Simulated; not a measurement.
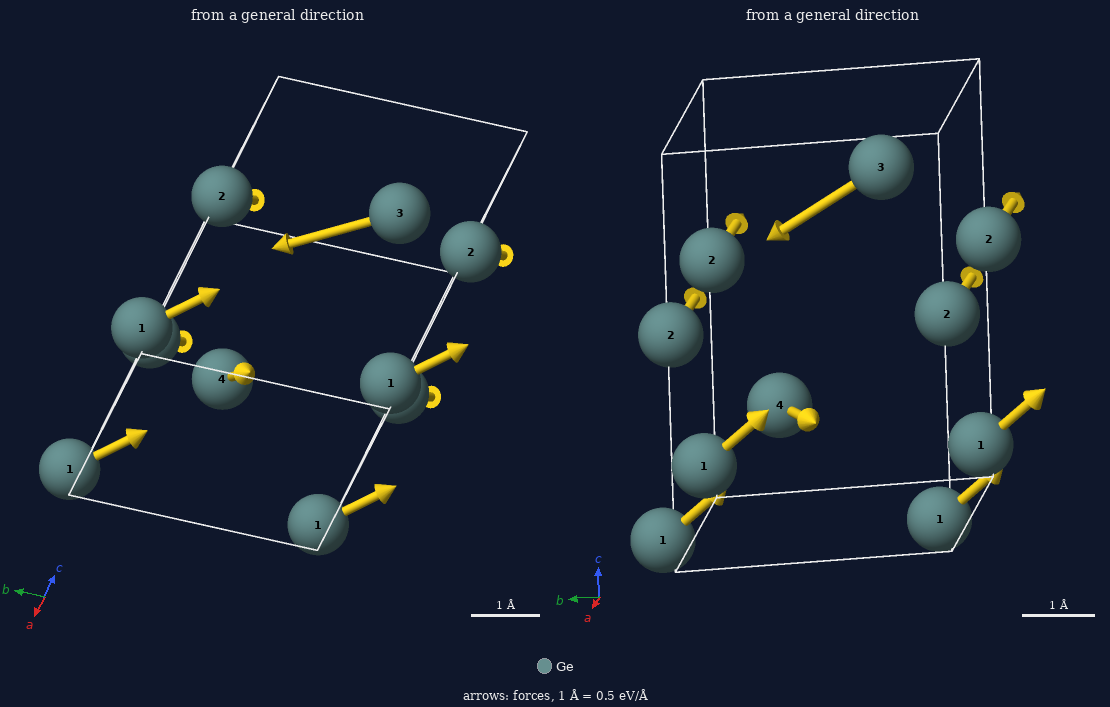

We look at a spheres-only model of the crystal from two general directions. One cell (the run's own, in a reduced setting) is outlined, and atoms on its boundary appear in each equivalent place. The arrows are the computed forces on the atoms.

System: Ge. Setup: DFT PBEsol, scalar-relativistic, plane waves, PAW; a kinetic-energy cutoff of 420 eV, k-points about 0.16 Å⁻¹ apart, Gaussian smearing of 0.15 eV, no spin polarisation.

Could this be the end point of a relaxation?

No. The atoms still feel forces of up to about 0.79 eV/Å, far above a usual threshold of 0.01 to 0.03 eV/Å.

Find the atom with the largest force.

Ge3, about 0.79 eV/Å.

The starting point was a structure listed in the Materials Project. The cell was then strained or its atoms displaced on purpose. It went into a calculation with the program.

The PBEsol single point behind this (4 atoms in its input) took 38 s on 2 threads of Intel Xeon Platinum 8488C (Sapphire Rapids), with a peak memory of 1.3 GiB. The host was shared, so the time is rough. The program was a development build.
